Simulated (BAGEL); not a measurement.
# C2H3Cl3 (1,1,1-trichloroethane): PBE0/def2-SVP (density fitting with cc-pvqz-jkfit)

What is the energy change on altering one bond length of C2H3Cl3 (1,1,1-trichloroethane) at PBE0/def2-SVP (density fitting with cc-pvqz-jkfit)? 

The calculation is run with BAGEL 1.2.2.

**The experiment to reproduce.**

NIST CCCBDB quotes, for the gas: dipole moment 1.78 D.

The runs below are set against these values where they give the same quantity.

**1. The system as given**

C2H3Cl3 has 8 atoms, charge 0, and is taken as a singlet. SMILES: `CC(Cl)(Cl)Cl`. The coordinates come from a PBE0-D4/def2-TZVP relaxation.

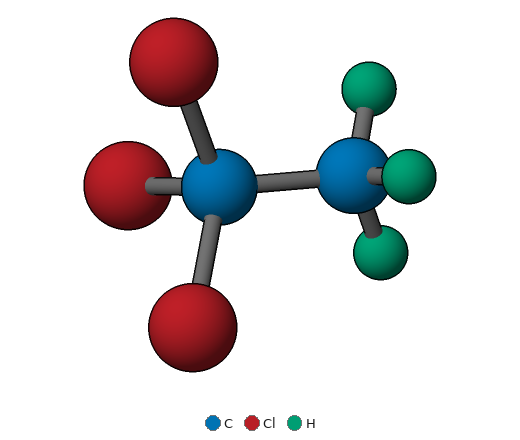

Viewed from a chosen angle; carbon blue, chlorine red, hydrogen teal.

**2. A single-point energy at PBE0/def2-SVP (density fitting with cc-pvqz-jkfit)**

File dft.json:

```json
{ "bagel" : [

{
  "title" : "molecule",
  "basis" : "svp",
  "df_basis" : "cc-pvqz-jkfit",
  "angstrom" : true,
  "geometry" : [
    { "atom" : "C", "xyz" : [      -0.203470,      -0.405280,       0.714870 ] },
    { "atom" : "C", "xyz" : [       0.158810,       0.316350,      -0.557950 ] },
    { "atom" : "Cl", "xyz" : [      -0.233190,       2.041620,      -0.412700 ] },
    { "atom" : "Cl", "xyz" : [      -0.747530,      -0.365410,      -1.923650 ] },
    { "atom" : "Cl", "xyz" : [       1.896280,       0.147470,      -0.880430 ] },
    { "atom" : "H", "xyz" : [      -1.271490,      -0.294370,       0.901640 ] },
    { "atom" : "H", "xyz" : [       0.041740,      -1.462340,       0.613230 ] },
    { "atom" : "H", "xyz" : [       0.358840,       0.021950,       1.545010 ] }
  ]
},

{ "title" : "ks", "xc_func" : "pbe0" },

{ "title" : "print", "file" : "orbitals.molden", "orbitals" : true }

]}
```

On the command line:

```bash
$ BAGEL_NUM_THREADS=1 BAGEL dft.json > dft.out
```

Standard output:

```text
* using 1 threads per process

  ===============================================================
  ===============================================================

  *** Geometry ***

  { "atom" : "C", "xyz" : [     -0.384503,     -0.765868,      1.350909 ] },
  { "atom" : "C", "xyz" : [      0.300107,      0.597815,     -1.054373 ] },
  { "atom" : "Cl", "xyz" : [     -0.440665,      3.858103,     -0.779890 ] },
  { "atom" : "Cl", "xyz" : [     -1.412627,     -0.690525,     -3.635172 ] },
  { "atom" : "Cl", "xyz" : [      3.583450,      0.278678,     -1.663772 ] },
  { "atom" : "H", "xyz" : [     -2.402768,     -0.556279,      1.703853 ] },
  { "atom" : "H", "xyz" : [      0.078877,     -2.763422,      1.158837 ] },
  { "atom" : "H", "xyz" : [      0.678109,      0.041479,      2.919646 ] },

  Number of auxiliary basis functions:      809

  Since a DF basis is specified, we compute 2- and 3-index integrals:
    o Being stored without compression. Storage requirement is 0.061 GB

  Number of basis functions:       97
  Number of electrons      :       66

    * METHOD: MOLECULE                             0.83

  *** Kohn-Sham DFT ***

    * Removing 17248 points whose weight is below 1.00e-10
    * Grid points: 102000

  === Nuclear Repulsion ===
   363.0576203550

       - DIIS with orbital gradients will be used.

  === KS iteration (pbe0 / svp) ===
      0      -1421.56218279          0.10149079           0.81
      1      -1344.28432941          0.18144774           0.75
      2      -1388.29265290          0.11941301           0.74
      3      -1447.46458876          0.10663802           0.76
      4      -1452.75539883          0.06705904           0.75
      5      -1454.48218429          0.05409668           0.75
      6      -1457.00119649          0.02806207           0.74
      7      -1457.38232005          0.01416504           0.75
      8      -1457.55467318          0.00394657           0.74
      9      -1457.57050695          0.00162685           0.74
     10      -1457.57257044          0.00083430           0.74
     11      -1457.57301864          0.00015815           0.74
     12      -1457.57303689          0.00003903           0.75
     13      -1457.57303880          0.00000821           0.75
     14      -1457.57303885          0.00000409           0.75
     15      -1457.57303886          0.00000099           0.75
     16      -1457.57303886          0.00000034           0.75
     17      -1457.57303886          0.00000008           0.75
     18      -1457.57303886          0.00000003           0.75
     19      -1457.57303886          0.00000001           0.75
    * SCF iteration converged.

    * Permanent dipole moment:
           (    0.166043,     0.330696,    -0.583397) a.u.

    * METHOD: KS                                  15.64

    * METHOD: PRINT                                0.02

  ===============================================================
```

Wall time 17 s (1 thread of Arm Neoverse V1, shared host); peak memory 0.53 GiB.

**3. The distorted shape at the same level**

File input.json:

```json
{ "bagel" : [

{
  "title" : "molecule",
  "basis" : "svp",
  "df_basis" : "cc-pvqz-jkfit",
  "angstrom" : true,
  "geometry" : [
    { "atom" : "C", "xyz" : [      -0.464116,      -0.379946,       0.763247 ] },
    { "atom" : "C", "xyz" : [      -0.101836,       0.341684,      -0.509573 ] },
    { "atom" : "Cl", "xyz" : [      -0.493836,       2.066954,      -0.364323 ] },
    { "atom" : "Cl", "xyz" : [      -1.008176,      -0.340076,      -1.875273 ] },
    { "atom" : "Cl", "xyz" : [       1.896280,       0.147470,      -0.880430 ] },
    { "atom" : "H", "xyz" : [      -1.532136,      -0.269036,       0.950017 ] },
    { "atom" : "H", "xyz" : [      -0.218906,      -1.437006,       0.661607 ] },
    { "atom" : "H", "xyz" : [       0.098194,       0.047284,       1.593387 ] }
  ]
},

{
  "title" : "ks",
  "xc_func" : "pbe0"
},

{
  "title" : "print",
  "file" : "orbitals.molden",
  "orbitals" : true
}

]}
```

On the command line:

```bash
$ BAGEL_NUM_THREADS=1 BAGEL input.json > input.out
```

Standard output:

```text
* using 1 threads per process

  ===============================================================
  ===============================================================

  *** Geometry ***

  { "atom" : "C", "xyz" : [     -0.877052,     -0.717994,      1.442328 ] },
  { "atom" : "C", "xyz" : [     -0.192442,      0.645689,     -0.962953 ] },
  { "atom" : "Cl", "xyz" : [     -0.933215,      3.905977,     -0.688471 ] },
  { "atom" : "Cl", "xyz" : [     -1.905177,     -0.642651,     -3.543752 ] },
  { "atom" : "Cl", "xyz" : [      3.583450,      0.278678,     -1.663772 ] },
  { "atom" : "H", "xyz" : [     -2.895317,     -0.508404,      1.795272 ] },
  { "atom" : "H", "xyz" : [     -0.413672,     -2.715548,      1.250256 ] },
  { "atom" : "H", "xyz" : [      0.185560,      0.089354,      3.011065 ] },

  Number of auxiliary basis functions:      809

  Since a DF basis is specified, we compute 2- and 3-index integrals:
    o Being stored without compression. Storage requirement is 0.061 GB

  Number of basis functions:       97
  Number of electrons      :       66

    * METHOD: MOLECULE                             0.79

  *** Kohn-Sham DFT ***

    * Removing 16855 points whose weight is below 1.00e-10
    * Grid points: 102393

  === Nuclear Repulsion ===
   349.4695852010

       - DIIS with orbital gradients will be used.

  === KS iteration (pbe0 / svp) ===
      0      -1422.53170173          0.09652524           0.71
      1      -1344.57902043          0.17859315           0.70
      2      -1389.18441382          0.11401046           0.70
      3      -1443.11948284          0.12229261           0.70
      4      -1455.03822261          0.05514550           0.70
      5      -1448.05921150          0.07570726           0.69
      6      -1456.73137457          0.03308343           0.69
      7      -1457.04306686          0.02329216           0.69
      8      -1457.52946376          0.00473462           0.68
      9      -1457.55075288          0.00226431           0.68
     10      -1457.55715173          0.00056497           0.69
     11      -1457.55736102          0.00017715           0.69
     12      -1457.55738048          0.00008013           0.69
     13      -1457.55738682          0.00001491           0.71
     14      -1457.55738699          0.00000240           0.70
     15      -1457.55738700          0.00000043           0.70
     16      -1457.55738700          0.00000024           0.69
     17      -1457.55738700          0.00000006           0.69
     18      -1457.55738700          0.00000002           0.69
     19      -1457.55738700          0.00000001           0.71
     20      -1457.55738700          0.00000000           0.70
    * SCF iteration converged.

    * Permanent dipole moment:
           (    0.566955,     0.274356,    -0.630104) a.u.

    * METHOD: KS                                  15.26

    * METHOD: PRINT                                0.02

  ===============================================================
```

It took 17 s on 1 thread of Arm Neoverse V1, shared host; peak memory 0.53 GiB.

**4. What came out**

Level: PBE0/def2-SVP (density fitting with cc-pvqz-jkfit).

```
                                                          quantity           value
                                         first shape: total energy  -1457.57304 Eh
                                        first shape: dipole moment          1.76 D
                                          first shape: HOMO energy        -8.50 eV
                                          first shape: LUMO energy         0.02 eV
                                        first shape: HOMO–LUMO gap         8.53 eV
                                     distorted shape: total energy  -1457.55739 Eh
                                    distorted shape: dipole moment          2.26 D
                                      distorted shape: HOMO energy        -8.51 eV
                                      distorted shape: LUMO energy        -1.80 eV
                                    distorted shape: HOMO–LUMO gap         6.70 eV
energy change with the C2–Cl5 bond stretched from 1.775 to 2.041 Å        0.426 eV
```

In words: With the C2–Cl5 bond stretched from 1.775 to 2.041 Å the energy rises by 0.43 eV (9.8 kcal/mol). The first shape isn't relaxed at this level, so the change isn't measured from a minimum. The measured dipole moment is 1.78 D (NIST CCCBDB); the computed value is 0.02 D (1.3 %) too low.
